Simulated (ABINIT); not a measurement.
# How the form of the self-energy moves the gap of KBr (Pm-3m), part 3 of 3

How much does the gap of KBr (Pm-3m) depend on the approximation to the self-energy?

ABINIT 10.8.3.22 (patched build); LDA and many-body steps on it, plane waves. Known limits of the many-body steps: not at the basis limit; no spin-orbit coupling; coarse k mesh.

So far. Step 10 (One-shot Hartree-Fock): Against G0W0 in ABINIT (2×2×2 mesh, 57 bands, screening to 122.5 eV, Godby-Needs plasmon pole), the gap moves by +6.027 eV. Step 12 (G0W0, contour deformation): Against G0W0 in ABINIT (2×2×2 mesh, 57 bands, screening to 122.5 eV, Godby-Needs plasmon pole), the gap moves by −0.093 eV.

## Step 13: Screening, 2×2×2 mesh, 57 bands, screening to 122.5 eV

This step: RPA screening on LDA, plane waves, norm-conserving pseudopotentials.

run.abi

```
acell 3*1.0 Angstrom
rprim 
  4.043499000000 0.000000000000 0.000000000000
  0.000000000000 4.043499000000 0.000000000000
  0.000000000000 0.000000000000 4.043499000000
ntypat 2
znucl 19 35
natom 2
typat 1 2
xred 
  0.000000000000 0.000000000000 0.000000000000
  0.500000000000 0.500000000000 0.500000000000
pp_dirpath "pseudos"
pseudos "K.upf, Br.upf"
ecut 32
ngkpt 2 2 2
nshiftk 1
shiftk 0 0 0
kptopt 1
chksymbreak 0
istwfk *1
occopt 1
irdwfk 1
optdriver 3
nband 57
ecuteps 4.5
inclvkb 2
awtr 1
symchi 1
gwcalctyp 1
nfreqre 0
nfreqim 16
indata_prefix "in"
outdata_prefix "out"
tmpdata_prefix "tmp"
```

On the command line:

```console
$ abinit run.abi > log
```

Numbers of over 12 decimals in the logs are rounded to 6 here.

Log:

```text
.Version 10.8.3.22 of ABINIT. v10.8.2 released Aug 2026.

 Symmetries : space group Pm -3 m (#221); Bravais cP (primitive cubic)
[... echo of the input left out ...]
== DATASET  1 ==================================================================
-   mpi_nproc: 1, omp_nthreads: -1 (-1 if OMP is not activated)

--- !DatasetInfo
iteration_state: {dtset: 1, }
dimensions: {natom: 2, nkpt: 4, mband: 57, nsppol: 1, nspinor: 1, nspden: 1, mpw: 3900, }
cutoff_energies: {ecut:  32.0, pawecutdg:  -1.0, }
[...]
No. of calculated frequencies >  15, stop printing
 For q-point:  0.000010 0.000020 0.000030
  dielectric constant =   3.6045
  dielectric constant without local fields =   4.2534

  Average fulfillment of the sum rule on Im[epsilon] for q-point    1 :     62.94  [%]
[... wings left out ...]
  q-point number  2        q = ( 0.500000, 0.000000, 0.000000) [r.l.u.]
--------------------------------------------------------------------------------
[... chi0 elements left out ...]
  [... further frequencies ...]

 No. of calculated frequencies >  15, stop printing
  Average fulfillment of the sum rule on Im[epsilon] for q-point    2 :     72.35  [%]

 [... 2 further q-points ...]
```

The job ended after 21 s (1 MPI rank of Arm Neoverse N1, shared host; peak memory 0.16 GiB).

Numbers from this step:

```
ε∞ with local fields, on this mesh, along the program's q direction : 3.604
the same without local fields                                       : 4.253
plasma frequency                                                    : 18.27 eV
plane waves in the screening matrix                                 : 203
```

## Step 14: G0W0, analytic continuation

This step: G0W0 on LDA, plane waves, norm-conserving pseudopotentials.

Edit run.abi of step 13 so:

```diff
@@ -23,11 +23,18 @@
 irdwfk 1
-optdriver 3
+optdriver 4
 nband 57
+gwcalctyp 1
+ecutsigx 32
+symsigma 1
+nkptgw 2
+kptgw 
+  0.5000000000 0.5000000000 0.0000000000
+  0.0000000000 0.0000000000 0.0000000000
+bdgw 
+  6 10
+  6 11
 ecuteps 4.5
-inclvkb 2
-awtr 1
-symchi 1
-gwcalctyp 1
-nfreqre 0
-nfreqim 16
+irdscr 1
+nomegasi 12
+omegasimax 25 eV
 indata_prefix "in"
```

On the command line:

```console
$ abinit run.abi > log
```

Log:

```text
.Version 10.8.3.22 of ABINIT. v10.8.2 released Aug 2026.

 Symmetries : space group Pm -3 m (#221); Bravais cP (primitive cubic)
[... echo of the input left out ...]
== DATASET  1 ==================================================================
-   mpi_nproc: 1, omp_nthreads: -1 (-1 if OMP is not activated)

--- !DatasetInfo
iteration_state: {dtset: 1, }
dimensions: {natom: 2, nkpt: 4, mband: 57, nsppol: 1, nspinor: 1, nspden: 1, mpw: 3900, }
cutoff_energies: {ecut:  32.0, pawecutdg:  -1.0, }
[...]
Band     E0 <VxcDFT>   SigX SigC(E0)      Z dSigC/dE  Sig(E)    E-E0       E
[...]
11   3.857  -8.328  -3.363  -3.051   0.837  -0.194  -6.749   1.579   5.436
       11   0.000   0.000   0.000  -0.026  -0.012  -0.017  -0.053  -0.053  -0.053

== END DATASET(S) ==============================================================
================================================================================

 -outvars: echo values of variables after computation  --------
           etotal      0.0000000000E+00
            nband          57
             nkpt           4
          spgroup         221
 [... the other variables as echoed above ...]

 Calculation completed.
```

Run time: 15 s. Hardware: 1 MPI rank; peak memory 0.22 GiB.

This step gave:

| Item | Value |
| --- | --- |
| G0W0 gap on the points computed | 5.73 eV |
| starting gap on the mesh | 3.473 eV |
| k of the valence top | 0.5, 0.5, 0 |
| k of the conduction bottom | 0, 0, 0 |
| least direct G0W0 gap on the computed points | 6.02 eV |

Against G0W0 in ABINIT (2×2×2 mesh, 57 bands, screening to 122.5 eV, Godby-Needs plasmon pole), the gap moves by −0.081 eV.

## Step 15: Side by side

Times are wall times on 1 MPI rank of Arm Neoverse N1, shared host, good to a factor of about two. A run's time includes the screening step that it read.

| run | mesh | bands | screening cutoff (eV) | DFT gap (eV) | gap on the mesh (eV) | direct (eV) | ε∞ used | time |
| --- | --- | --- | --- | --- | --- | --- | --- | --- |
| G0W0, Godby-Needs plasmon pole | 2×2×2 | 57 | 122.5 | 3.473 | 5.811 | 6.106 | 3.60 | 25 s |
| G0W0, Hybertsen-Louie plasmon pole | 2×2×2 | 57 | 122.5 | 3.473 | 5.904 | 6.201 | 3.60 | 24 s |
| G0W0, von der Linden-Horsch plasmon pole | 2×2×2 | 57 | 122.5 | 3.473 | 5.912 | 6.223 | 3.60 | 18 s |
| G0W0, Engel-Farid plasmon pole | 2×2×2 | 57 | 122.5 | 3.473 | 5.821 | 6.120 | 3.60 | 18 s |
| one-shot SEX | 2×2×2 | 57 | 122.5 | 3.473 | 4.426 | 4.825 | 3.60 | 15 s |
| one-shot COHSEX | 2×2×2 | 57 | 122.5 | 3.473 | 7.208 | 7.475 | 3.60 | 15 s |
| one-shot Hartree-Fock | 2×2×2 | - | - | 3.473 | 11.838 | 12.114 | - | 3.7 s |
| G0W0, contour deformation | 2×2×2 | 57 | 122.5 | 3.473 | 5.718 | 6.012 | 3.61 | 24 s |
| G0W0, analytic continuation | 2×2×2 | 57 | 122.5 | 3.473 | 5.730 | 6.020 | 3.60 | 36 s |

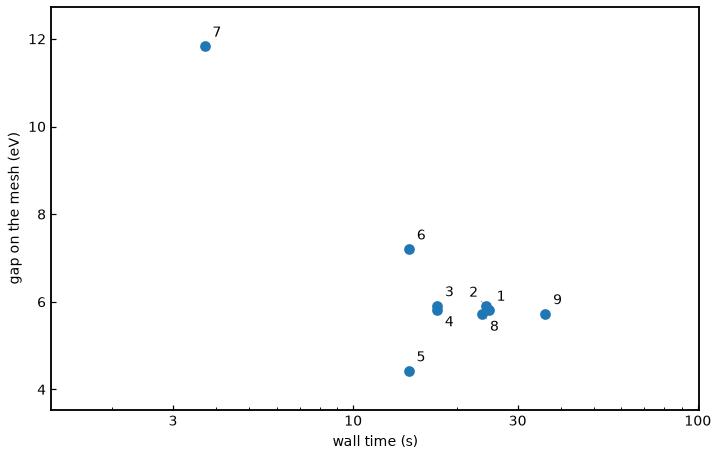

Result against wall time. Points are numbered: 1 G0W0, Godby-Needs plasmon ; 2 G0W0, Hybertsen-Louie plas; 3 G0W0, von der Linden-Horsc; 4 G0W0, Engel-Farid plasmon ; 5 one-shot SEX; 6 one-shot COHSEX; 7 one-shot Hartree-Fock; 8 G0W0, contour deformation; 9 G0W0, analytic continuatio.

## Step 16: Outcome

| Quantity | Value |
| --- | --- |
| G0W0, Godby-Needs plasmon pole | 5.811 eV |
| G0W0, Hybertsen-Louie plasmon pole | 5.904 eV |
| G0W0, von der Linden-Horsch plasmon pole | 5.912 eV |
| G0W0, Engel-Farid plasmon pole | 5.821 eV |
| one-shot SEX | 4.426 eV |
| one-shot COHSEX | 7.208 eV |
| one-shot Hartree-Fock | 11.838 eV |
| G0W0, contour deformation | 5.718 eV |
| G0W0, analytic continuation | 5.730 eV |
| known limits | not at the basis limit; no spin-orbit coupling; coarse k mesh |

What this shows: G0W0, Hybertsen-Louie plasmon pole: +0.093 eV against G0W0, Godby-Needs plasmon pole. G0W0, von der Linden-Horsch plasmon pole: +0.101 eV against G0W0, Godby-Needs plasmon pole. G0W0, Engel-Farid plasmon pole: +0.010 eV against G0W0, Godby-Needs plasmon pole. One-shot SEX: −1.385 eV against G0W0, Godby-Needs plasmon pole. One-shot COHSEX: +1.397 eV against G0W0, Godby-Needs plasmon pole. One-shot Hartree-Fock: +6.027 eV against G0W0, Godby-Needs plasmon pole. G0W0, contour deformation: −0.093 eV against G0W0, Godby-Needs plasmon pole. G0W0, analytic continuation: −0.081 eV against G0W0, Godby-Needs plasmon pole. Bare exchange alone opens the gap to 11.84 eV; against G0W0, correlation takes back 6.03 eV. Static COHSEX lies above G0W0: it lacks the factor Z and overstates the Coulomb hole of the filled states. Bands and cutoff are finite, so the gap is not at the basis limit. The miss can reach some tenths of an eV and take either sign; the mesh is an error of its own. In the G0W0 runs levels were corrected at 2 k points alone, so a gap called «on the mesh» is the least over those, and an edge elsewhere would be missed. The 2×2×2 mesh is coarse for this cell, which bears on the long-range parts of exchange and screening. The many-body steps are scalar-relativistic: spin-orbit coupling is not in them.

[Paths, hosts, dates, memory and timing lines, banners, echoed tables and standing remarks are left out of the program output.]

[Logs are printed without paths, hosts, clocks, repeated set-up lines and the standing remarks that a program may print on its own settings, such as how far it seeks lower states.]

[Runs of the session that timed out or met a known fault of the program may be left out.]

[Hosts, paths, dates, database ids (printed as entryN), source tags and the programs' standing remarks are cut or masked in the printed files.]

[G0W0 gaps are taken among the corrected bands and points alone; a level outside them can change the order at an edge.]

[Where the unnamed code stands beside ABINIT at settings called matched, ABINIT's density can come from a denser mesh and the files from another edition; pairs whose starting gaps differed by over 0.03 eV were left out, so agreement reads better than it is.]
